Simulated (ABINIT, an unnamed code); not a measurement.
# Quasiparticle gap of NaHO (P4/nmm) in ABINIT, part 2 of 3

Aim: the G0W0 gap of NaHO (P4/nmm) on LDA, step by step.

ABINIT 10.8.3; LDA and many-body steps on it, plane waves. Known limits of the many-body steps: not at the basis limit; coarse k mesh.

So far. Step 2 (Ground state): The gap is indirect, with the least direct gap 0.05 eV higher.

### Step 3. Bands along the symmetry lines

Level of this step: DFT, LDA, plane waves, norm-conserving pseudopotentials (ABINIT).

Levels along a band path, at the cheap level, show where the edges lie and whether the meshes to come will hold them.

The input, run.abi:

```
acell 3*1.0 Angstrom
rprim 
  4.410346716200 0.000000000000 0.000000000000
  0.000000000000 4.410346716200 0.000000000000
  0.000000000000 0.000000000000 3.215392708200
ntypat 3
znucl 11 1 8
natom 6
typat 1 1 2 2 3 3
xred 
  0.000000000000 0.000000000000 0.000000000000
  0.500000000000 0.500000000000 0.000000000000
  0.000000000000 0.500000000000 0.535675870000
  0.500000000000 0.000000000000 0.464324130000
  0.000000000000 0.500000000000 0.235235840000
  0.500000000000 0.000000000000 0.764764160000
pp_dirpath "pseudos"
pseudos "Na.upf, H.upf, O.upf"
ecut 38
iscf -2
irdden 1
kptopt 0
nkpt 75
kpt 
  0.00000000 0.00000000 0.00000000
  0.00000000 0.06250000 0.00000000
  0.00000000 0.12500000 0.00000000
  0.00000000 0.18750000 0.00000000
  0.00000000 0.25000000 0.00000000
  0.00000000 0.31250000 0.00000000
  0.00000000 0.37500000 0.00000000
  0.00000000 0.43750000 0.00000000
  0.00000000 0.50000000 0.00000000
  0.06250000 0.50000000 0.00000000
  0.12500000 0.50000000 0.00000000
  0.18750000 0.50000000 0.00000000
  0.25000000 0.50000000 0.00000000
  0.31250000 0.50000000 0.00000000
  0.37500000 0.50000000 0.00000000
  0.43750000 0.50000000 0.00000000
  0.50000000 0.50000000 0.00000000
  0.43750000 0.43750000 0.00000000
  0.37500000 0.37500000 0.00000000
  0.31250000 0.31250000 0.00000000
  0.25000000 0.25000000 0.00000000
  0.18750000 0.18750000 0.00000000
  0.12500000 0.12500000 0.00000000
  0.06250000 0.06250000 0.00000000
  0.00000000 0.00000000 0.00000000
  0.00000000 0.00000000 0.06250000
  0.00000000 0.00000000 0.12500000
  0.00000000 0.00000000 0.18750000
  0.00000000 0.00000000 0.25000000
  0.00000000 0.00000000 0.31250000
  0.00000000 0.00000000 0.37500000
  0.00000000 0.00000000 0.43750000
  0.00000000 0.00000000 0.50000000
  0.00000000 0.06250000 0.50000000
  0.00000000 0.12500000 0.50000000
  0.00000000 0.18750000 0.50000000
  0.00000000 0.25000000 0.50000000
  0.00000000 0.31250000 0.50000000
  0.00000000 0.37500000 0.50000000
  0.00000000 0.43750000 0.50000000
  0.00000000 0.50000000 0.50000000
  0.06250000 0.50000000 0.50000000
  0.12500000 0.50000000 0.50000000
  0.18750000 0.50000000 0.50000000
  0.25000000 0.50000000 0.50000000
  0.31250000 0.50000000 0.50000000
  0.37500000 0.50000000 0.50000000
  0.43750000 0.50000000 0.50000000
  0.50000000 0.50000000 0.50000000
  0.43750000 0.43750000 0.50000000
  0.37500000 0.37500000 0.50000000
  0.31250000 0.31250000 0.50000000
  0.25000000 0.25000000 0.50000000
  0.18750000 0.18750000 0.50000000
  0.12500000 0.12500000 0.50000000
  0.06250000 0.06250000 0.50000000
  0.00000000 0.00000000 0.50000000
  0.00000000 0.50000000 0.00000000
  0.00000000 0.50000000 0.06250000
  0.00000000 0.50000000 0.12500000
  0.00000000 0.50000000 0.18750000
  0.00000000 0.50000000 0.25000000
  0.00000000 0.50000000 0.31250000
  0.00000000 0.50000000 0.37500000
  0.00000000 0.50000000 0.43750000
  0.00000000 0.50000000 0.50000000
  0.50000000 0.50000000 0.00000000
  0.50000000 0.50000000 0.06250000
  0.50000000 0.50000000 0.12500000
  0.50000000 0.50000000 0.18750000
  0.50000000 0.50000000 0.25000000
  0.50000000 0.50000000 0.31250000
  0.50000000 0.50000000 0.37500000
  0.50000000 0.50000000 0.43750000
  0.50000000 0.50000000 0.50000000
istwfk *1
nband 23
nbdbuf 2
tolwfr 1e-08
nstep 40
prtwf 0
prtvol 0
indata_prefix "in"
outdata_prefix "out"
tmpdata_prefix "tmp"
```

Run with:

```console
$ OMP_NUM_THREADS=1 mpirun -n 4 abinit run.abi > log
```

Numbers of over 12 decimals in the logs are rounded to 6 here.

The log of the run:

```text
.Version 10.8.3 of ABINIT. v10.8.2 released Aug 2026.

 Symmetries : space group P4/n m m (#129); Bravais tP (primitive tetrag.)
[... echo of the input left out ...]
== DATASET  1 ==================================================================
-   mpi_nproc: 4, omp_nthreads: 1 (-1 if OMP is not activated)

--- !DatasetInfo
iteration_state: {dtset: 1, }
dimensions: {natom: 6, nkpt: 75, mband: 23, nsppol: 1, nspinor: 1, nspden: 1, mpw: 4789, }
cutoff_energies: {ecut:  38.0, pawecutdg:  -1.0, }
electrons: {nelect:   3.20000000E+01, charge:   0.00000000E+00, occopt:   1.00000000E+00, tsmear:   1.00000000E-02, }

 Real(R)+Recip(G) space primitive vectors, cartesian coordinates (Bohr,Bohr^-1):
 R(1)=  8.3343474  0.0000000  0.0000000  G(1)=  0.1199854  0.0000000  0.0000000
 R(2)=  0.0000000  8.3343474  0.0000000  G(2)=  0.0000000  0.1199854  0.0000000
 R(3)=  0.0000000  0.0000000  6.0762116  G(3)=  0.0000000  0.0000000  0.1645762
 Unit cell volume ucvol=  4.2206184E+02 bohr^3
 Angles (23,13,12)=  9.00000000E+01  9.00000000E+01  9.00000000E+01 degrees

 getcut: wavevector=  0.0000  0.0000  0.0000  ngfft=  48  48  36
         ecut(hartree)=     38.000   => boxcut(ratio)=   2.07545

--- Pseudopotential description ------------------------------------------------
- Na Generated using ONCVPSP code by D. R. Hamann
- 11.00000   9.00000  180309                  znucl, zion, pspdat
12 -1012 1 -1 1968                            pspcod,pspxc,lmax,lloc,mmax
     nproj     2     2     0
  pspatm : epsatm=    9.37365322
         --- l  ekb(1:nproj) -->
             0    2.664741   -0.674314
             1   -6.796556   -2.419774
 pspatm: atomic psp has been read  and splines computed

- H Generated using ONCVPSP code by D. R. Hamann
-  1.00000   1.00000  180309                  znucl, zion, pspdat
12 -1012 1 -1 1180                            pspcod,pspxc,lmax,lloc,mmax
     nproj     2     1     0
  pspatm : epsatm=    0.35439867
         --- l  ekb(1:nproj) -->
             0   -1.665338   -0.519510
             1   -0.275071
 pspatm: atomic psp has been read  and splines computed

- O Generated using ONCVPSP code by D. R. Hamann
-  8.00000   6.00000  201201                  znucl, zion, pspdat
12 -1012 2 -1 926                             pspcod,pspxc,lmax,lloc,mmax
     nproj     2     2     1
  pspatm : epsatm=    6.27558587
         --- l  ekb(1:nproj) -->
[...]
2   -1.033686
 pspatm: atomic psp has been read  and splines computed

--------------------------------------------------------------------------------

================================================================================
 prteigrs : about to open file out_EIG
 Non-SCF case, kpt    1 (  0.00000  0.00000  0.00000), residuals and eigenvalues=
  1.17E-09  2.03E-09  2.86E-09  3.76E-09  6.83E-09  3.11E-09  1.39E-09  5.06E-09
[...]
-4.7487E-02 -4.7487E-02 -4.4390E-02 -4.4390E-02  2.8921E-01  2.8921E-01
  3.2737E-01  3.2737E-01  3.7413E-01  3.7413E-01  4.7148E-01

--- !ResultsGS
iteration_state: {dtset: 1, }
comment   : Summary of ground state results
lattice_vectors:
- [  8.3343474,   0.0000000,   0.0000000, ]
- [  0.0000000,   8.3343474,   0.0000000, ]
- [  0.0000000,   0.0000000,   6.0762116, ]
lattice_lengths: [   8.33435,    8.33435,    6.07621, ]
lattice_angles: [ 90.000,  90.000,  90.000, ] # degrees, (23, 13, 12)
lattice_volume:   4.2206184E+02
convergence: {deltae:  0.000E+00, res2:  0.000E+00, residm:  9.992E-09, diffor:  0.000E+00, }
etotal    :  -1.25525007E+02
entropy   :   0.00000000E+00
fermie    :  -2.23182530E-02
cartesian_stress_tensor: null
pressure_GPa: null
xred      :
- [  0.0000E+00,   0.0000E+00,   0.0000E+00, Na]
- [  5.0000E-01,   5.0000E-01,   0.0000E+00, Na]
- [  0.0000E+00,   5.0000E-01,   5.3568E-01,  H]
- [  5.0000E-01,   0.0000E+00,   4.6432E-01,  H]
- [  0.0000E+00,   5.0000E-01,   2.3524E-01,  O]
- [  5.0000E-01,   0.0000E+00,   7.6476E-01,  O]
cartesian_forces: null
force_length_stats: {min: null, max: null, mean: null, }

 Integrated electronic density in atomic spheres:
 ------------------------------------------------
 Atom  Sphere_radius  Integrated_density
[...]
================================================================================

 ----iterations are completed or convergence reached----

 Mean square residual over all n,k,spin=   41.425E-10; max=  99.915E-10
 reduced coordinates (array xred) for    6 atoms
[...]
0.000000000000      0.500000000000      0.235235840000
       0.500000000000      0.000000000000      0.764764160000

 cartesian coordinates (angstrom) at end:
    1      0.000000     0.000000     0.000000
    2      2.205173     2.205173     0.000000
    3      0.000000     2.205173     1.722408
    4      2.205173     0.000000     1.492984
    5      0.000000     2.205173     0.756376
    6      2.205173     0.000000     2.459017
 length scales=  1.889726125908  1.889726125908  1.889726125908 bohr
              =  1.000000000000  1.000000000000  1.000000000000 angstroms
 prteigrs : about to open file out_EIG
 Eigenvalues (hartree) for nkpt=  75  k points:
 kpt#   1, nband= 23, wtk=  1.00000, kpt=  0.0000  0.0000  0.0000 (reduced coord)
[...]
kpt#   2, nband= 23, wtk=  1.00000, kpt=  0.0000  0.0625  0.0000 (reduced coord)
[...]
kpt#   3, nband= 23, wtk=  1.00000, kpt=  0.0000  0.1250  0.0000 (reduced coord)
[...]
kpt#  74, nband= 23, wtk=  1.00000, kpt=  0.5000  0.5000  0.4375 (reduced coord)
[...]
0.28911    0.28911    0.32119    0.32119    0.37821    0.37821    0.47565
 kpt#  75, nband= 23, wtk=  1.00000, kpt=  0.5000  0.5000  0.5000 (reduced coord)
  -1.79454   -1.79454   -0.78937   -0.78937   -0.78847   -0.78847   -0.78150   -0.78150
  -0.61885   -0.61885   -0.20523   -0.20523   -0.04749   -0.04749   -0.04439   -0.04439
   0.28921    0.28921    0.32737    0.32737    0.37413    0.37413    0.47148

== END DATASET(S) ==============================================================
================================================================================

 -outvars: echo values of variables after computation  --------
            nband          23
             nkpt          75
          spgroup         129
 [... the other variables as echoed above ...]

 Calculation completed.
```

Numbers from this step:

```yaml
gap: 3.194 eV
k_of_the_valence_top: 0.5, 0.5, 0
k_of_the_conduction_bottom: 0, 0, 0
least_direct_gap: 3.241 eV
```

The gap is 3.194 eV, as in the run before at this level.

Electronic bands along the path, in eV, zero at the top of the highest filled band:

```
    point  band 13  band 14  band 15  band 16  band 17  band 18  band 19  band 20
        Γ    -1.24    -1.24    -0.05    -0.05     3.19     7.28     8.47    11.60
        X    -1.18    -1.18    -0.69    -0.69     5.72     5.72     9.43     9.43
        M    -2.00    -2.00     0.00     0.00     6.00     6.00     8.45     8.45
        Γ    -1.24    -1.24    -0.05    -0.05     3.19     7.28     8.47    11.60
        Z    -0.46    -0.46    -0.34    -0.34     6.47     9.04    10.49    11.04
        R    -0.53    -0.53    -0.37    -0.37     7.51     7.51    10.13    10.13
        A    -0.68    -0.68    -0.60    -0.60     8.48     8.48     9.52     9.52
        Z    -0.46    -0.46    -0.34    -0.34     6.47     9.04    10.49    11.04
jump to X    -1.18    -1.18    -0.69    -0.69     5.72     5.72     9.43     9.43
        R    -0.53    -0.53    -0.37    -0.37     7.51     7.51    10.13    10.13
jump to M    -2.00    -2.00     0.00     0.00     6.00     6.00     8.45     8.45
        A    -0.68    -0.68    -0.60    -0.60     8.48     8.48     9.52     9.52
```

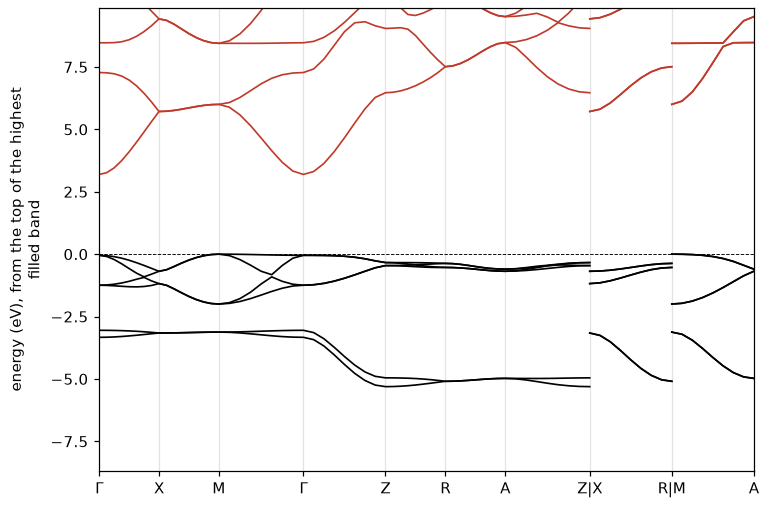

Electronic bands along the path; lines of filled and empty bands in two colours.

### Step 4. Empty states on the mesh, 2×2×4 mesh, 127 bands

The sums over transitions need many empty states on a uniform mesh; this step solves for them.

The input, run.abi:

```
acell 3*1.0 Angstrom
rprim 
  4.410346716200 0.000000000000 0.000000000000
  0.000000000000 4.410346716200 0.000000000000
  0.000000000000 0.000000000000 3.215392708200
ntypat 3
znucl 11 1 8
natom 6
typat 1 1 2 2 3 3
xred 
  0.000000000000 0.000000000000 0.000000000000
  0.500000000000 0.500000000000 0.000000000000
  0.000000000000 0.500000000000 0.535675870000
  0.500000000000 0.000000000000 0.464324130000
  0.000000000000 0.500000000000 0.235235840000
  0.500000000000 0.000000000000 0.764764160000
pp_dirpath "pseudos"
pseudos "Na.upf, H.upf, O.upf"
ecut 38
ngkpt 2 2 4
nshiftk 1
shiftk 0 0 0
kptopt 1
chksymbreak 0
iscf -2
irdden 1
istwfk *1
nband 127
nbdbuf 10
tolwfr 1e-09
nstep 60
prtvol 0
indata_prefix "in"
outdata_prefix "out"
tmpdata_prefix "tmp"
```

The log of the run:

```text
.Version 10.8.3 of ABINIT. v10.8.2 released Aug 2026.

 Symmetries : space group P4/n m m (#129); Bravais tP (primitive tetrag.)
[... echo of the input left out ...]
== DATASET  1 ==================================================================
-   mpi_nproc: 4, omp_nthreads: 1 (-1 if OMP is not activated)

--- !DatasetInfo
iteration_state: {dtset: 1, }
dimensions: {natom: 6, nkpt: 9, mband: 127, nsppol: 1, nspinor: 1, nspden: 1, mpw: 4789, }
cutoff_energies: {ecut:  38.0, pawecutdg:  -1.0, }
electrons: {nelect:   3.20000000E+01, charge:   0.00000000E+00, occopt:   1.00000000E+00, tsmear:   1.00000000E-02, }

 Real(R)+Recip(G) space primitive vectors, cartesian coordinates (Bohr,Bohr^-1):
 R(1)=  8.3343474  0.0000000  0.0000000  G(1)=  0.1199854  0.0000000  0.0000000
 R(2)=  0.0000000  8.3343474  0.0000000  G(2)=  0.0000000  0.1199854  0.0000000
 R(3)=  0.0000000  0.0000000  6.0762116  G(3)=  0.0000000  0.0000000  0.1645762
 Unit cell volume ucvol=  4.2206184E+02 bohr^3
 Angles (23,13,12)=  9.00000000E+01  9.00000000E+01  9.00000000E+01 degrees

 getcut: wavevector=  0.0000  0.0000  0.0000  ngfft=  48  48  36
         ecut(hartree)=     38.000   => boxcut(ratio)=   2.07545

--- Pseudopotential description ------------------------------------------------
- Na Generated using ONCVPSP code by D. R. Hamann
- 11.00000   9.00000  180309                  znucl, zion, pspdat
12 -1012 1 -1 1968                            pspcod,pspxc,lmax,lloc,mmax
     nproj     2     2     0
  pspatm : epsatm=    9.37365322
         --- l  ekb(1:nproj) -->
             0    2.664741   -0.674314
             1   -6.796556   -2.419774
 pspatm: atomic psp has been read  and splines computed

- H Generated using ONCVPSP code by D. R. Hamann
-  1.00000   1.00000  180309                  znucl, zion, pspdat
12 -1012 1 -1 1180                            pspcod,pspxc,lmax,lloc,mmax
     nproj     2     1     0
  pspatm : epsatm=    0.35439867
         --- l  ekb(1:nproj) -->
             0   -1.665338   -0.519510
             1   -0.275071
 pspatm: atomic psp has been read  and splines computed

- O Generated using ONCVPSP code by D. R. Hamann
-  8.00000   6.00000  201201                  znucl, zion, pspdat
12 -1012 2 -1 926                             pspcod,pspxc,lmax,lloc,mmax
     nproj     2     2     1
  pspatm : epsatm=    6.27558587
         --- l  ekb(1:nproj) -->
[...]
2   -1.033686
 pspatm: atomic psp has been read  and splines computed

--------------------------------------------------------------------------------

================================================================================
 prteigrs : about to open file out_EIG
 Non-SCF case, kpt    1 (  0.00000  0.00000  0.00000), residuals and eigenvalues=
  7.09E-10  6.27E-11  4.15E-10  1.77E-10  3.19E-10  3.85E-10  2.43E-10  4.22E-10
[...]
1.14E-06  5.09E-06  6.12E-06  9.37E-05  1.17E-04  1.64E-04  3.58E-04
 -1.7951E+00 -1.7944E+00 -7.8697E-01 -7.8647E-01 -7.8647E-01 -7.8572E-01
 -7.8240E-01 -7.8240E-01 -6.3984E-01 -6.2653E-01 -1.4476E-01 -1.3445E-01
 -6.8072E-02 -6.8072E-02 -2.4032E-02 -2.4032E-02  9.5073E-02  2.4510E-01
[...]
2.6606E+00  2.6814E+00  2.6854E+00  2.7038E+00  2.7038E+00  2.8548E+00
  2.8586E+00  2.8586E+00  2.8633E+00  2.9089E+00  2.9339E+00  2.9418E+00
  2.9706E+00
 prteigrs : prtvol=0 or 1, do not print more k-points.

--- !ResultsGS
iteration_state: {dtset: 1, }
comment   : Summary of ground state results
lattice_vectors:
- [  8.3343474,   0.0000000,   0.0000000, ]
- [  0.0000000,   8.3343474,   0.0000000, ]
- [  0.0000000,   0.0000000,   6.0762116, ]
lattice_lengths: [   8.33435,    8.33435,    6.07621, ]
lattice_angles: [ 90.000,  90.000,  90.000, ] # degrees, (23, 13, 12)
lattice_volume:   4.2206184E+02
convergence: {deltae:  0.000E+00, res2:  0.000E+00, residm:  9.992E-10, diffor:  0.000E+00, }
etotal    :  -1.25525007E+02
entropy   :   0.00000000E+00
fermie    :  -2.23182530E-02
cartesian_stress_tensor: null
pressure_GPa: null
xred      :
- [  0.0000E+00,   0.0000E+00,   0.0000E+00, Na]
- [  5.0000E-01,   5.0000E-01,   0.0000E+00, Na]
- [  0.0000E+00,   5.0000E-01,   5.3568E-01,  H]
- [  5.0000E-01,   0.0000E+00,   4.6432E-01,  H]
- [  0.0000E+00,   5.0000E-01,   2.3524E-01,  O]
- [  5.0000E-01,   0.0000E+00,   7.6476E-01,  O]
cartesian_forces: null
force_length_stats: {min: null, max: null, mean: null, }

 Integrated electronic density in atomic spheres:
 ------------------------------------------------
 Atom  Sphere_radius  Integrated_density
[...]
================================================================================

 ----iterations are completed or convergence reached----

 Mean square residual over all n,k,spin=   35.376E-11; max=  99.919E-11
 reduced coordinates (array xred) for    6 atoms
[...]
0.000000000000      0.500000000000      0.235235840000
       0.500000000000      0.000000000000      0.764764160000

 cartesian coordinates (angstrom) at end:
    1      0.000000     0.000000     0.000000
    2      2.205173     2.205173     0.000000
    3      0.000000     2.205173     1.722408
    4      2.205173     0.000000     1.492984
    5      0.000000     2.205173     0.756376
    6      2.205173     0.000000     2.459017
 length scales=  1.889726125908  1.889726125908  1.889726125908 bohr
              =  1.000000000000  1.000000000000  1.000000000000 angstroms
 prteigrs : about to open file out_EIG
 Eigenvalues (hartree) for nkpt=   9  k points:
 kpt#   1, nband=127, wtk=  0.06250, kpt=  0.0000  0.0000  0.0000 (reduced coord)
[...]
2.56659    2.57828    2.58686    2.62663    2.63866    2.65135    2.65135    2.65318
   2.65318    2.65368    2.66061    2.68142    2.68542    2.70380    2.70380    2.85482
   2.85862    2.85862    2.86329    2.90887    2.93392    2.94176    2.97059
 prteigrs : prtvol=0 or 1, do not print more k-points.

== END DATASET(S) ==============================================================
================================================================================

 -outvars: echo values of variables after computation  --------
            nband         127
             nkpt           9
          spgroup         129
 [... the other variables as echoed above ...]

 Calculation completed.
```

This step gave:

| Item | Value |
| --- | --- |
| gap | 3.194 eV |
| k of the valence top | 0.5, 0.5, 0 |
| k of the conduction bottom | 0, 0, 0 |
| least direct gap | 3.241 eV |
| k points computed | 9 |
| lowest point of the top converged band, above the valence top | 73.4424 eV |

On this mesh the gap is 3.194 eV.

(Part 2 of 3 ends here.)

[Paths, hosts, dates, memory and timing lines, banners, echoed tables and standing remarks are left out of the program output.]

[Logs are printed without paths, hosts, clocks, repeated set-up lines and the standing remarks that a program may print on its own settings, such as how far it seeks lower states.]

[Runs of the session that timed out or met a known fault of the program may be left out.]

[Hosts, paths, dates, database ids (printed as entryN), source tags and the programs' standing remarks are cut or masked in the printed files.]

[G0W0 gaps are taken among the corrected bands and points alone; a level outside them can change the order at an edge.]

[Where the unnamed code stands beside ABINIT at settings called matched, ABINIT's density can come from a denser mesh and the files from another edition; pairs whose starting gaps differed by over 0.03 eV were left out, so agreement reads better than it is.]
